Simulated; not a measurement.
# Cl₂F₂H₂Si₂: a spread of methods and bases

Aim: run Cl₂F₂H₂Si₂ under a spread of inputs, and see what each costs and gives.

Program: an electronic-structure code, Gaussian basis. Level of theory: the settings change from run to run. These are calculated values, not measurements.

## 1. The molecule

The geometry comes from an earlier relaxation with PBE0-D4 in a triple-zeta def2 set; it is a stationary point, not always the lowest conformer.

SMILES `F[SiH2][Si](F)(Cl)Cl`, 8 atoms, charge 0, spin multiplicity 1.

Atoms are counted from 1 here; the program's logs count them from 0.

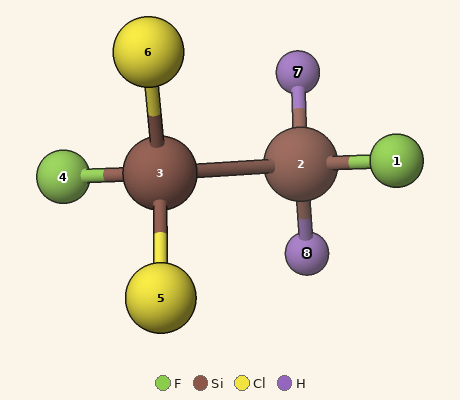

The geometry (fluorine green, silicon brown, chlorine yellow, hydrogen purple); atoms are numbered from 1 in the order of the file.

Geometry (Å):

```xyz
8

F    -2.0415   -0.7608   -0.5832
Si   -0.7861   -0.8582    0.4033
Si    0.8004    0.7240   -0.2871
F     2.0626    0.6512    0.6760
Cl    1.4497    0.3555   -2.1793
Cl    0.0611    2.6164   -0.1887
H    -1.2379   -0.5605    1.7839
H    -0.2159   -2.2245    0.3191
```

## 2. wB97/cc-pVTZ

This run has charge -1, multiplicity 2.

Input file in.yaml:

```yaml
crystal:
  periodic: [false, false, false]
  atoms:
    - {symbol: F, position_ang: [-2.041468, -0.760840, -0.583232]}
    - {symbol: Si, position_ang: [-0.786076, -0.858240, 0.403325]}
    - {symbol: Si, position_ang: [0.800402, 0.723966, -0.287096]}
    - {symbol: F, position_ang: [2.062603, 0.651244, 0.675972]}
    - {symbol: Cl, position_ang: [1.449663, 0.355473, -2.179278]}
    - {symbol: Cl, position_ang: [0.061073, 2.616421, -0.188660]}
    - {symbol: H, position_ang: [-1.237908, -0.560524, 1.783934]}
    - {symbol: H, position_ang: [-0.215889, -2.224501, 0.319135]}
basis:
  gaussian: {orbitals: cc-pVTZ}
total_charge: -1
magnetization: {spin_polarized: true, initial_magnetization: 1}
hamiltonian: {xc: {name: wB97}}
```

Launch:

```sh
$ dft run in.yaml --threads 4 --pin off --events-out ev --progress --plain --max-ram 10444MiB
```

Log:

```text
Functional definition: wB97
  name "wB97"
  cite "Chai & Head-Gordon, J. Chem. Phys. 128, 084106 (2008) doi:10.1063/1.2834918"
  cite "Becke, J. Chem. Phys. 107, 8554 (1997) doi:10.1063/1.475007"
  parameter omega = 0.4/bohr
  parameter cx1 = 1.13116
  parameter cx2 = -2.74915
  parameter cx3 = 12.0900
  parameter cx4 = -5.71642
  parameter css1 = -2.55352
  parameter css2 = 11.8926
  parameter css3 = -26.9452
  parameter css4 = 17.0927
  parameter cos1 = 3.99051
  parameter cos2 = -17.0066
  parameter cos3 = 1.07292
  parameter cos4 = 8.88211
  # The coefficients of nought are those of the uniform gas.
  exchange = spin_sum(e_x_unif_sr(omega)*poly(b97_u_x, 1, cx1, cx2, cx3, cx4)) + exact_x_lr(omega)
  correlation = spin_sum(e_c_pw_same_spin*poly(b97_u_same, 1, css1, css2, css3, css4))
      + integral(e_c_pw_opposite_spin*poly(b97_u_opposite, 1, cos1, cos2, cos3, cos4))
1508 factors; their error is unknown
409 factors; integrals over basis functions are off by at most 3.2e-5 eV
mean field evaluation 1: about -46272.8554 eV, gradient 2.0e1 eV
mean field evaluation 2: about -46273.7776 eV, gradient 1.9e1 eV
mean field evaluation 4: about -46274.9963 eV, gradient 1.4e0 eV
mean field evaluation 8: about -46275.0276 eV, gradient 1.6e-1 eV
mean field evaluation 16: about -46274.9487 eV, gradient 2.7e-3 eV
mean field -46274.94871538 eV, -1700.5729990034 hartree, gradient 2.0e-5 eV, S^2 0.755216; 2 other end points of the search recorded, 0 dependent functions left out
reference -46274.94870810 eV, -1700.5729987360 hartree; 42, 41 occupied and 182, 183 virtual orbitals, 1508 factors
Total energy: -46274.94870810 eV, -1700.5729987360 hartree
```

It took 16 s on 4 threads of AMD EPYC 7B13, shared host; peak memory 0.8 GiB.

⟨S²⟩ 0.755.

## 3. PBE-QIDH/cc-pVTZ-DK

Options: a point charge of 1.00 e beside it, the search for lower states set to off.

Changes to in.yaml since step 2:

```diff
@@ -12,5 +12,5 @@
 basis:
-  gaussian: {orbitals: cc-pVTZ}
-total_charge: -1
-magnetization: {spin_polarized: true, initial_magnetization: 1}
-hamiltonian: {xc: {name: wB97}}
+  gaussian: {orbitals: cc-pVTZ-DK, point_charges: [{charge: 1.00, position_ang: [5.042, -0.421, -0.540]}]}
+hamiltonian: {xc: {name: PBE-QIDH}}
+scf: {lower_state_search: off}
+output: {forces: true}
```

The command is unchanged.

Log (excerpt; [...] marks lines left out):

```text
Functional definition: PBE-QIDH
  name "PBE-QIDH"
  cite "Brémond, Sancho-García, Pérez-Jiménez & Adamo, J. Chem. Phys. 141, 031101 (2014) doi:10.1063/1.4890314"
  cite "Perdew, Burke & Ernzerhof, Phys. Rev. Lett. 77, 3865 (1996) doi:10.1103/PhysRevLett.77.3865"
[...]
1345 factors; integrals over basis functions are off by at most 7.7e-4 eV
[...]
mean field -46350.86371669 eV, -1703.3628238444 hartree, gradient 8.3e-6 eV, S^2 0.000000; 0 other end points of the search recorded, 0 dependent functions left out
22 core orbitals not correlated: weight in the atoms' cores, before any rotation towards them, 1.000 or more for the frozen orbitals, at most 0.000 for the correlated occupied ones
reference -46350.86372957 eV, -1703.3628243179 hartree; 19, 19 occupied and 183, 183 virtual orbitals, 1345 factors
second order -33.66126864 eV of doubles, -0.00000000 eV of singles
[...]
Total energy: -46362.08415245 eV, -1703.7751672533 hartree
Relativity: scalar
Atom 0 at    -2.041468    -0.760840    -0.583232 Å, force     0.291711     0.049610     0.082079 eV/Å
Atom 1 at    -0.786076    -0.858240     0.403325 Å, force    -0.446694    -0.247127     0.113204 eV/Å
Atom 2 at     0.800402     0.723966    -0.287096 Å, force    -1.240789     0.396794     0.054221 eV/Å
Atom 3 at     2.062603     0.651244     0.675972 Å, force     0.810671    -0.117234     0.094569 eV/Å
Atom 4 at     1.449663     0.355473    -2.179278 Å, force     0.353773    -0.054276    -0.126582 eV/Å
Atom 5 at     0.061073     2.616421    -0.188660 Å, force     0.222444    -0.284891    -0.048399 eV/Å
Atom 6 at    -1.237908    -0.560524     1.783934 Å, force     0.140722     0.023111    -0.167607 eV/Å
Atom 7 at    -0.215889    -2.224501     0.319135 Å, force     0.028859     0.152258    -0.017605 eV/Å
Dipole moment:    -0.400105    -0.126352     0.232009 e Å
Checks for a lower state left out: starts, cluster_reference, orbital_swaps, neighbouring_geometries, increment
```

Wall time 12 s (4 threads of AMD EPYC 7B13, shared host); peak memory 0.76 GiB.

Largest force 1.304 eV/Å, dipole 2.30 D.

## 4. r2SCAN0/def2-mTZVPP

Set apart from the defaults: density fitting with cc-pVTZ-jkfit, a grid of angular degree 11, high accuracy, the search for lower states set to full.

Changes to in.yaml since step 3:

```diff
@@ -12,5 +12,5 @@
 basis:
-  gaussian: {orbitals: cc-pVTZ-DK, point_charges: [{charge: 1.00, position_ang: [5.042, -0.421, -0.540]}]}
-hamiltonian: {xc: {name: PBE-QIDH}}
-scf: {lower_state_search: off}
-output: {forces: true}
+  gaussian: {orbitals: def2-mTZVPP, fitting: {mean_field: cc-pVTZ-jkfit}, final_grid: {core_spheres: 5, valence_spheres: 4, degree: 11}}
+hamiltonian: {xc: {name: r2SCAN0}}
+accuracy: high
+scf: {lower_state_search: full}
```

Launched as before.

Log (excerpt; [...] marks lines left out):

```text
Functional definition: r2SCAN0
  name "r2SCAN0"
  cite "Bursch, Neugebauer, Ehlert & Grimme, J. Chem. Phys. 156, 134105 (2022) doi:10.1063/5.0086040"
  cite "Furness, Kaplan, Ning, Perdew & Sun, J. Phys. Chem. Lett. 11, 8208 (2020) doi:10.1021/acs.jpclett.0c02405"
  cite "Furness, Kaplan, Ning, Perdew & Sun, J. Phys. Chem. Lett. 11, 9248 (2020) doi:10.1021/acs.jpclett.0c03077"
  parent r2scan
[...]
702 factors; integrals over basis functions are off by at most 2.6e-1 eV
[...]
mean field -46270.02145440 eV, -1700.3919255022 hartree, gradient 7.2e-8 eV, S^2 0.000000; 0 other end points of the search recorded, 0 dependent functions left out
reference -46270.02145482 eV, -1700.3919255178 hartree; 41, 41 occupied and 125, 125 virtual orbitals, 702 factors
Total energy: -46270.02145482 eV, -1700.3919255178 hartree
```

Wall time 2 s (4 threads of AMD EPYC 7B13, shared host).

## 5. B2GP-PLYP/aug-cc-pVTZ

Options: coordinates scaled by 1.05.

Input file in.yaml:

```yaml
crystal:
  periodic: [false, false, false]
  atoms:
    - {symbol: F, position_ang: [-2.143541, -0.798882, -0.612394]}
    - {symbol: Si, position_ang: [-0.825379, -0.901152, 0.423491]}
    - {symbol: Si, position_ang: [0.840422, 0.760164, -0.301451]}
    - {symbol: F, position_ang: [2.165733, 0.683806, 0.709771]}
    - {symbol: Cl, position_ang: [1.522146, 0.373247, -2.288242]}
    - {symbol: Cl, position_ang: [0.064126, 2.747242, -0.198093]}
    - {symbol: H, position_ang: [-1.299804, -0.588550, 1.873131]}
    - {symbol: H, position_ang: [-0.226684, -2.335726, 0.335092]}
basis:
  gaussian: {orbitals: aug-cc-pVTZ}
hamiltonian: {xc: {name: B2GP-PLYP}}
output: {forces: true}
```

Same command.

Log (excerpt; [...] marks lines left out):

```text
Functional definition: B2GP-PLYP
  name "B2GP-PLYP"
  cite "Karton, Tarnopolsky, Lamère, Schatz & Martin, J. Phys. Chem. A 112, 12868 (2008) doi:10.1021/jp801805p"
  cite "Becke, Phys. Rev. A 38, 3098 (1988) doi:10.1103/PhysRevA.38.3098"
  cite "Lee, Yang & Parr, Phys. Rev. B 37, 785 (1988) doi:10.1103/PhysRevB.37.785"
[...]
1968 factors; integrals over basis functions are off by at most 1.0e-3 eV
[...]
mean field -46242.39976203 eV, -1699.3768470304 hartree, gradient 3.5e-6 eV, S^2 0.000000; 0 other end points of the search recorded, 0 dependent functions left out
22 core orbitals not correlated: weight in the atoms' cores, before any rotation towards them, 1.000 or more for the frozen orbitals, at most 0.000 for the correlated occupied ones
reference -46242.39992747 eV, -1699.3768531100 hartree; 19, 19 occupied and 297, 297 virtual orbitals, 1968 factors
second order -35.49744651 eV of doubles, -0.00000000 eV of singles
[...]
Total energy: -46255.17900821 eV, -1699.8464756654 hartree
Atom 0 at    -2.143541    -0.798882    -0.612394 Å, force     1.652438    -0.097214     1.263379 eV/Å
Atom 1 at    -0.825379    -0.901152     0.423491 Å, force    -0.750170    -0.242494    -0.247934 eV/Å
Atom 2 at     0.840422     0.760164    -0.301451 Å, force     0.768966     0.284201     0.213624 eV/Å
Atom 3 at     2.165733     0.683806     0.709771 Å, force    -1.678428     0.124887    -1.312659 eV/Å
Atom 4 at     1.522146     0.373247    -2.288242 Å, force    -0.459646     0.313745     1.451900 eV/Å
Atom 5 at     0.064126     2.747242    -0.198093 Å, force     0.610025    -1.427916    -0.081528 eV/Å
Atom 6 at    -1.299804    -0.588550     1.873131 Å, force     0.388732    -0.227072    -1.303149 eV/Å
Atom 7 at    -0.226684    -2.335726     0.335092 Å, force    -0.531919     1.271863     0.016367 eV/Å
Dipole moment:    -0.076360    -0.281239     0.266203 e Å
```

Wall time 33 s (4 threads of AMD EPYC 7B13, shared host); peak memory 1.6 GiB.

Largest force 2.134 eV/Å, dipole 1.90 D.

## 6. B2PLYP/pcseg-2

Set apart from the defaults: atoms shaken by 0.03 Å, a grid of angular degree 47, high accuracy, the search for lower states set to full.

Input file in.yaml:

```yaml
crystal:
  periodic: [false, false, false]
  atoms:
    - {symbol: F, position_ang: [-2.050854, -0.776556, -0.554922]}
    - {symbol: Si, position_ang: [-0.853341, -0.843205, 0.357351]}
    - {symbol: Si, position_ang: [0.813181, 0.749253, -0.275250]}
    - {symbol: F, position_ang: [2.082356, 0.611390, 0.627730]}
    - {symbol: Cl, position_ang: [1.484439, 0.359025, -2.172688]}
    - {symbol: Cl, position_ang: [0.037554, 2.648830, -0.180415]}
    - {symbol: H, position_ang: [-1.184260, -0.547582, 1.766930]}
    - {symbol: H, position_ang: [-0.210901, -2.252585, 0.267304]}
basis:
  gaussian: {orbitals: pcseg-2, final_grid: {core_spheres: 20, valence_spheres: 16, degree: 47}}
hamiltonian: {xc: {name: B2PLYP}}
accuracy: high
scf: {lower_state_search: full}
```

Same command.

Log (excerpt; [...] marks lines left out):

```text
Functional definition: B2PLYP
  name "B2PLYP"
  cite "Grimme, J. Chem. Phys. 124, 034108 (2006) doi:10.1063/1.2148954"
  cite "Becke, Phys. Rev. A 38, 3098 (1988) doi:10.1103/PhysRevA.38.3098"
  cite "Lee, Yang & Parr, Phys. Rev. B 37, 785 (1988) doi:10.1103/PhysRevB.37.785"
[...]
3893 factors; integrals over basis functions are off by at most 4.4e-8 eV
[...]
mean field -46251.04048759 eV, -1699.6943878378 hartree, gradient 3.0e-8 eV, S^2 0.000000; 0 other end points of the search recorded, 0 dependent functions left out
22 core orbitals not correlated: weight in the atoms' cores, before any rotation towards them, 1.000 or more for the frozen orbitals, at most 0.000 for the correlated occupied ones
reference -46251.04051628 eV, -1699.6943888921 hartree; 19, 19 occupied and 183, 183 virtual orbitals, 3893 factors
second order -34.50190067 eV of doubles, -0.00000000 eV of singles
Total energy: -46260.35602946 eV, -1700.0367276872 hartree
```

It took 14 s on 4 threads of AMD EPYC 7B13, shared host; peak memory 1.4 GiB.

(Part 1 of 2 ends here.)
